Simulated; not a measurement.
# C4H13NSi: one molecule under many settings

Aim: run C4H13NSi under a spread of inputs, and see what each costs and gives.

Computed with an electronic-structure code, Gaussian basis. Level: the settings change from run to run.

1 further run of the same task is left out (it didn't finish). Runs told in other sessions of the task aren't counted.

## (1) The relaxed structure

An earlier PBE0-D4 in a triple-zeta def2 set relaxation fixed the geometry.

SMILES `CC(C)N(C)[SiH3]`, 19 atoms, charge 0, spin multiplicity 1.

Atoms are counted from 1 here; the program's logs count them from 0.

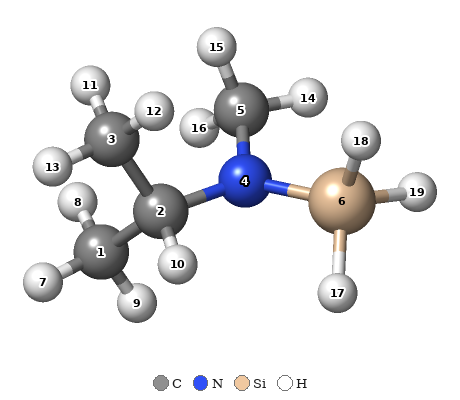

The structure; carbon grey, nitrogen blue, silicon light orange, hydrogen white; atoms are numbered from 1 in the order of the file.

## (2) PBE-QIDH/def2-SVPD

Input file in.yaml:

```yaml
crystal:
  periodic: [false, false, false]
  atoms:
    - {symbol: C, position_ang: [-0.962543, -1.622024, -0.582108]}
    - {symbol: C, position_ang: [-0.155562, -0.338235, -0.722666]}
    - {symbol: C, position_ang: [1.290756, -0.635096, -1.105213]}
    - {symbol: N, position_ang: [-0.270782, 0.508802, 0.461035]}
    - {symbol: C, position_ang: [0.247591, -0.021851, 1.701584]}
    - {symbol: Si, position_ang: [-0.488317, 2.201424, 0.278198]}
    - {symbol: H, position_ang: [-0.970657, -2.169142, -1.527590]}
    - {symbol: H, position_ang: [-0.534929, -2.286418, 0.173007]}
    - {symbol: H, position_ang: [-1.993768, -1.400245, -0.300998]}
    - {symbol: H, position_ang: [-0.602908, 0.234678, -1.544168]}
    - {symbol: H, position_ang: [1.784731, -1.246156, -0.345217]}
    - {symbol: H, position_ang: [1.862232, 0.288430, -1.223500]}
    - {symbol: H, position_ang: [1.334114, -1.186596, -2.047477]}
    - {symbol: H, position_ang: [0.022217, 0.668989, 2.517236]}
    - {symbol: H, position_ang: [1.335652, -0.173664, 1.692791]}
    - {symbol: H, position_ang: [-0.221556, -0.978217, 1.954063]}
    - {symbol: H, position_ang: [-1.440461, 2.428163, -0.841920]}
    - {symbol: H, position_ang: [0.750080, 2.983111, -0.036030]}
    - {symbol: H, position_ang: [-1.027688, 2.739649, 1.555676]}
basis:
  gaussian: {orbitals: def2-SVPD}
hamiltonian: {xc: {name: PBE-QIDH}}
output: {forces: true}
```

Command:

```sh
$ dft run in.yaml --threads 4 --pin off --events-out ev --progress --plain --max-ram 11315MiB
```

The program printed (excerpt; [...] marks lines left out):

```text
Functional definition: PBE-QIDH
  name "PBE-QIDH"
  cite "Brémond, Sancho-García, Pérez-Jiménez & Adamo, J. Chem. Phys. 141, 031101 (2014) doi:10.1063/1.4890314"
  cite "Perdew, Burke & Ernzerhof, Phys. Rev. Lett. 77, 3865 (1996) doi:10.1103/PhysRevLett.77.3865"
[...]
2260 factors; integrals over basis functions are off by at most 1.0e-3 eV
[...]
mean field -13697.59344225 eV, -503.3772744405 hartree, gradient 6.0e-6 eV, S^2 0.000000; 0 other end points of the search recorded, 0 dependent functions left out
10 core orbitals not correlated: weight in the atoms' cores, before any rotation towards them, 1.000 or more for the frozen orbitals, at most 0.000 for the correlated occupied ones
reference -13697.59345890 eV, -503.3772750523 hartree; 19, 19 occupied and 199, 199 virtual orbitals, 2260 factors
second order -27.72833068 eV of doubles, -0.00000000 eV of singles
[...]
Total energy: -13706.83623579 eV, -503.7169408381 hartree
Atom 0 at    -0.962543    -1.622024    -0.582108 Å, force     0.038707     0.087904     0.004586 eV/Å
Atom 1 at    -0.155562    -0.338235    -0.722666 Å, force     0.028560    -0.027461     0.105522 eV/Å
Atom 2 at     1.290756    -0.635096    -1.105213 Å, force    -0.087514     0.038191     0.036076 eV/Å
Atom 3 at    -0.270782     0.508802     0.461035 Å, force     0.099996    -0.486046     0.030714 eV/Å
Atom 4 at     0.247591    -0.021851     1.701584 Å, force    -0.039275     0.010864    -0.115064 eV/Å
Atom 5 at    -0.488317     2.201424     0.278198 Å, force    -0.088474     0.495376    -0.051579 eV/Å
Atom 6 at    -0.970657    -2.169142    -1.527590 Å, force     0.004308    -0.044093    -0.083318 eV/Å
Atom 7 at    -0.534929    -2.286418     0.173007 Å, force     0.045132    -0.052001     0.062211 eV/Å
Atom 8 at    -1.993768    -1.400245    -0.300998 Å, force    -0.078724     0.028367     0.019280 eV/Å
Atom 9 at    -0.602908     0.234678    -1.544168 Å, force    -0.028028     0.025160    -0.062454 eV/Å
Atom 10 at     1.784731    -1.246156    -0.345217 Å, force     0.035212    -0.057938     0.068931 eV/Å
Atom 11 at     1.862232     0.288430    -1.223500 Å, force     0.037801     0.080949    -0.005591 eV/Å
Atom 12 at     1.334114    -1.186596    -2.047477 Å, force    -0.004970    -0.048791    -0.079723 eV/Å
Atom 13 at     0.022217     0.668989     2.517236 Å, force    -0.012664     0.044628     0.073938 eV/Å
Atom 14 at     1.335652    -0.173664     1.692791 Å, force     0.067279    -0.003468    -0.013340 eV/Å
Atom 15 at    -0.221556    -0.978217     1.954063 Å, force    -0.032825    -0.061118     0.012356 eV/Å
Atom 16 at    -1.440461     2.428163    -0.841920 Å, force     0.020302    -0.002831     0.019568 eV/Å
Atom 17 at     0.750080     2.983111    -0.036030 Å, force    -0.018054    -0.020894     0.004155 eV/Å
Atom 18 at    -1.027688     2.739649     1.555676 Å, force     0.013231    -0.006796    -0.026268 eV/Å
Dipole moment:     0.077356    -0.226136    -0.013302 e Å
```

Wall time 22 s (4 threads of Arm Neoverse V2, shared host); peak memory 0.96 GiB.

Largest force 0.506 eV/Å, dipole 1.15 D.

## (3) B3LYP/STO-3G

Set apart from the defaults: high accuracy.

Edit in.yaml of step 2 so:

```diff
@@ -23,4 +23,4 @@
 basis:
-  gaussian: {orbitals: def2-SVPD}
-hamiltonian: {xc: {name: PBE-QIDH}}
-output: {forces: true}
+  gaussian: {orbitals: STO-3G}
+hamiltonian: {xc: {name: B3LYP}}
+accuracy: high
```

The command is unchanged.

The program printed (excerpt; [...] marks lines left out):

```text
Functional definition: B3LYP
  name "B3LYP"
  cite "Stephens, Devlin, Chabalowski & Frisch, J. Phys. Chem. 98, 11623 (1994) doi:10.1021/j100096a001"
  cite "Becke, Phys. Rev. A 38, 3098 (1988) doi:10.1103/PhysRevA.38.3098"
  cite "Lee, Yang & Parr, Phys. Rev. B 37, 785 (1988) doi:10.1103/PhysRevB.37.785"
  cite "Vosko, Wilk & Nusair, Can. J. Phys. 58, 1200 (1980) doi:10.1139/p80-159"
[...]
1109 factors; integrals over basis functions are off by at most 2.5e-9 eV
[...]
mean field -13566.02087649 eV, -498.5420718316 hartree, gradient 4.3e-8 eV, S^2 0.000000; 0 other end points of the search recorded, 0 dependent functions left out
reference -13566.02091885 eV, -498.5420733886 hartree; 29, 29 occupied and 18, 18 virtual orbitals, 1109 factors
Total energy: -13566.02091885 eV, -498.5420733886 hartree
```

It took 1.9 s on 4 threads of Arm Neoverse V2, shared host.

## (4) CCSD(T)/cc-pVDZ

Options: unrestricted orbitals, atoms shaken by 0.03 Å, relativity set to none, correlated electrons set to all, 4 DIIS vectors.

Input file in.yaml:

```yaml
crystal:
  periodic: [false, false, false]
  atoms:
    - {symbol: C, position_ang: [-0.943556, -1.626368, -0.586364]}
    - {symbol: C, position_ang: [-0.165339, -0.358207, -0.653332]}
    - {symbol: C, position_ang: [1.300259, -0.681697, -1.083515]}
    - {symbol: N, position_ang: [-0.225798, 0.539721, 0.431167]}
    - {symbol: C, position_ang: [0.243838, -0.028162, 1.689269]}
    - {symbol: Si, position_ang: [-0.473608, 2.260220, 0.318023]}
    - {symbol: H, position_ang: [-0.930725, -2.199860, -1.514712]}
    - {symbol: H, position_ang: [-0.519815, -2.289556, 0.179030]}
    - {symbol: H, position_ang: [-1.948734, -1.388181, -0.293220]}
    - {symbol: H, position_ang: [-0.677776, 0.172507, -1.573267]}
    - {symbol: H, position_ang: [1.768818, -1.231024, -0.333874]}
    - {symbol: H, position_ang: [1.918600, 0.258055, -1.173958]}
    - {symbol: H, position_ang: [1.352297, -1.204489, -2.034464]}
    - {symbol: H, position_ang: [0.017944, 0.680077, 2.406953]}
    - {symbol: H, position_ang: [1.387830, -0.199003, 1.727346]}
    - {symbol: H, position_ang: [-0.226478, -1.007667, 1.899267]}
    - {symbol: H, position_ang: [-1.445629, 2.412746, -0.823071]}
    - {symbol: H, position_ang: [0.696657, 2.987611, 0.019532]}
    - {symbol: H, position_ang: [-1.071942, 2.745003, 1.518824]}
basis:
  gaussian: {orbitals: cc-pVDZ}
magnetization: {spin_polarized: true, initial_magnetization: 0}
hamiltonian: {xc: {name: HF}, pseudopotentials: {relativity: none}}
correlation: {method: ccsd_t, electrons: all, diis_vectors: 4}
```

The command is unchanged.

The program printed (excerpt; [...] marks lines left out):

```text
Functional definition: HF
  name "HF"
  cite "Fock, Z. Phys. 61, 126 (1930) doi:10.1007/BF01340294"
  parent pbe
[...]
1399 factors; integrals over basis functions are off by at most 1.2e-3 eV
[...]
mean field -13671.15206552 eV, -502.4055717682 hartree, gradient 3.1e-6 eV, S^2 0.000000; 0 other end points of the search recorded, 0 dependent functions left out
reference -13671.15206552 eV, -502.4055717682 hartree; 29, 29 occupied and 124, 124 virtual orbitals, 1399 factors
second order -24.01095121 eV of doubles, -0.00000000 eV of singles
cycle   1  -25.46911565 eV  change    -1.5e0 eV  update   1.1e-1
[...]
cycle  10  -26.29900838 eV  change   -3.2e-5 eV  update   1.1e-5
perturbative correction -0.76861526 eV, -0.0282460898 hartree
Total energy: -13698.21968916 eV, -503.4002885898 hartree
```

Run time: 7.9 min. Hardware: 4 threads of Arm Neoverse V2, shared host; peak memory 5.2 GiB.

⟨S²⟩ 0.000, T1 0.007.

## (5) rPW86-PBE/6-31G

Set apart from the defaults: atoms shaken by 0.03 Å, a grid of angular degree 47, finite nuclei, D3(BJ) with three-body dispersion, the search for lower states set to off.

Input file in.yaml:

```yaml
crystal:
  periodic: [false, false, false]
  atoms:
    - {symbol: C, position_ang: [-0.997684, -1.622907, -0.579555]}
    - {symbol: C, position_ang: [-0.225401, -0.339199, -0.767734]}
    - {symbol: C, position_ang: [1.309430, -0.662727, -1.128108]}
    - {symbol: N, position_ang: [-0.297526, 0.561867, 0.421677]}
    - {symbol: C, position_ang: [0.223489, -0.014169, 1.703698]}
    - {symbol: Si, position_ang: [-0.495077, 2.182065, 0.297067]}
    - {symbol: H, position_ang: [-0.996245, -2.181927, -1.506210]}
    - {symbol: H, position_ang: [-0.543572, -2.265761, 0.118864]}
    - {symbol: H, position_ang: [-1.988350, -1.405038, -0.295501]}
    - {symbol: H, position_ang: [-0.650713, 0.215337, -1.603832]}
    - {symbol: H, position_ang: [1.790923, -1.275626, -0.351102]}
    - {symbol: H, position_ang: [1.850290, 0.292420, -1.193411]}
    - {symbol: H, position_ang: [1.361023, -1.187731, -2.018358]}
    - {symbol: H, position_ang: [0.018613, 0.686791, 2.479088]}
    - {symbol: H, position_ang: [1.314063, -0.189978, 1.624389]}
    - {symbol: H, position_ang: [-0.202159, -0.934099, 1.962712]}
    - {symbol: H, position_ang: [-1.467318, 2.450939, -0.885059]}
    - {symbol: H, position_ang: [0.769190, 2.953135, -0.043734]}
    - {symbol: H, position_ang: [-1.052087, 2.667629, 1.609469]}
basis:
  gaussian: {orbitals: 6-31G, final_grid: {core_spheres: 20, valence_spheres: 16, degree: 47}, nuclear_model: gaussian}
hamiltonian: {xc: {name: rPW86-PBE}, dispersion: d3bjatm}
scf: {lower_state_search: off}
```

The command is unchanged.

The program printed (excerpt; [...] marks lines left out):

```text
Functional definition: rPW86-PBE
  name "rPW86-PBE"
  cite "Murray, Lee & Langreth, J. Chem. Theory Comput. 5, 2754 (2009) doi:10.1021/ct900365q"
  cite "Perdew, Burke & Ernzerhof, Phys. Rev. Lett. 77, 3865 (1996) doi:10.1103/PhysRevLett.77.3865"
  parent pbe
[...]
1196 factors; integrals over basis functions are off by at most 1.7e-4 eV
[...]
mean field -13745.67034983 eV, -505.1440682063 hartree, gradient 4.9e-6 eV, S^2 0.000000; 0 other end points of the search recorded, 0 dependent functions left out
reference -13745.67045604 eV, -505.1440721092 hartree; 29, 29 occupied and 55, 55 virtual orbitals, 1196 factors
Total energy: -13746.14550967 eV, -505.1615300085 hartree
Checks for a lower state left out: stability, starts, cluster_reference, orbital_swaps, neighbouring_geometries, increment
```

It took 1.2 s on 4 threads of Arm Neoverse V2, shared host.

## (6) r2SCAN50/6-31++G**

This run has atoms shaken by 0.08 Å, relativity set to scalar, high accuracy.

Input file in.yaml:

```yaml
crystal:
  periodic: [false, false, false]
  atoms:
    - {symbol: C, position_ang: [-1.054614, -1.672036, -0.644989]}
    - {symbol: C, position_ang: [-0.107410, -0.370880, -0.709966]}
    - {symbol: C, position_ang: [1.190613, -0.728614, -1.155663]}
    - {symbol: N, position_ang: [-0.371818, 0.526096, 0.507923]}
    - {symbol: C, position_ang: [0.145669, 0.055564, 1.652886]}
    - {symbol: Si, position_ang: [-0.619300, 1.975039, 0.358469]}
    - {symbol: H, position_ang: [-0.932128, -2.248165, -1.550024]}
    - {symbol: H, position_ang: [-0.626475, -2.217596, 0.052549]}
    - {symbol: H, position_ang: [-1.984442, -1.465845, -0.290974]}
    - {symbol: H, position_ang: [-0.775901, 0.217737, -1.526539]}
    - {symbol: H, position_ang: [1.836024, -1.360233, -0.390987]}
    - {symbol: H, position_ang: [2.014728, 0.234544, -1.379329]}
    - {symbol: H, position_ang: [1.359939, -1.151494, -2.164517]}
    - {symbol: H, position_ang: [-0.015001, 0.601512, 2.462094]}
    - {symbol: H, position_ang: [1.322289, -0.072321, 1.550143]}
    - {symbol: H, position_ang: [-0.012815, -0.934848, 1.914685]}
    - {symbol: H, position_ang: [-1.436273, 2.366868, -0.776439]}
    - {symbol: H, position_ang: [0.844815, 3.070165, -0.113509]}
    - {symbol: H, position_ang: [-1.221292, 2.902539, 1.510083]}
basis:
  gaussian: {orbitals: "6-31++G**"}
hamiltonian: {xc: {name: r2SCAN50}, pseudopotentials: {relativity: scalar}}
accuracy: high
output: {forces: true}
```

Launched as before.

The program printed (excerpt; [...] marks lines left out):

```text
Functional definition: r2SCAN50
  name "r2SCAN50"
  cite "Bursch, Neugebauer, Ehlert & Grimme, J. Chem. Phys. 156, 134105 (2022) doi:10.1063/5.0086040"
  cite "Furness, Kaplan, Ning, Perdew & Sun, J. Phys. Chem. Lett. 11, 8208 (2020) doi:10.1021/acs.jpclett.0c02405"
  cite "Furness, Kaplan, Ning, Perdew & Sun, J. Phys. Chem. Lett. 11, 9248 (2020) doi:10.1021/acs.jpclett.0c03077"
  parent r2scan
[...]
4410 factors; integrals over basis functions are off by at most 1.3e-8 eV
[...]
mean field -13734.56321000 eV, -504.7358883462 hartree, gradient 7.1e-8 eV, S^2 0.000000; 0 other end points of the search recorded, 0 dependent functions left out
[...]
reference -13734.56321187 eV, -504.7358884148 hartree; 29, 29 occupied and 167, 167 virtual orbitals, 4410 factors
Total energy: -13734.56321187 eV, -504.7358884148 hartree
Relativity: scalar
[...]
Atom 9 at    -0.775901     0.217737    -1.526539 Å, force     2.438867    -1.035932     1.490923 eV/Å
Atom 10 at     1.836024    -1.360233    -0.390987 Å, force    -1.698821     1.090152    -1.635006 eV/Å
Atom 11 at     2.014728     0.234544    -1.379329 Å, force    -2.799177    -2.309753     1.212760 eV/Å
Atom 12 at     1.359939    -1.151494    -2.164517 Å, force    -1.225684    -0.324513     0.857144 eV/Å
Atom 13 at    -0.015001     0.601512     2.462094 Å, force    -0.828412     2.679672     3.506386 eV/Å
Atom 14 at     1.322289    -0.072321     1.550143 Å, force    -1.868509     0.913001     0.412839 eV/Å
Atom 15 at    -0.012815    -0.934848     1.914685 Å, force    -1.522167    -2.011111     0.216019 eV/Å
Atom 16 at    -1.436273     2.366868    -0.776439 Å, force    -0.429132    -0.335783    -0.444660 eV/Å
Atom 17 at     0.844815     3.070165    -0.113509 Å, force    -2.023551    -1.914583     0.925207 eV/Å
Atom 18 at    -1.221292     2.902539     1.510083 Å, force     0.722575    -1.681384    -0.770169 eV/Å
Dipole moment:    -0.029289    -0.808484     0.012306 e Å
```

It took 28 s on 4 threads of Arm Neoverse V2, shared host; peak memory 1.5 GiB.

Largest force 15.893 eV/Å, dipole 3.89 D.

(Continued in part 2 of 2.)
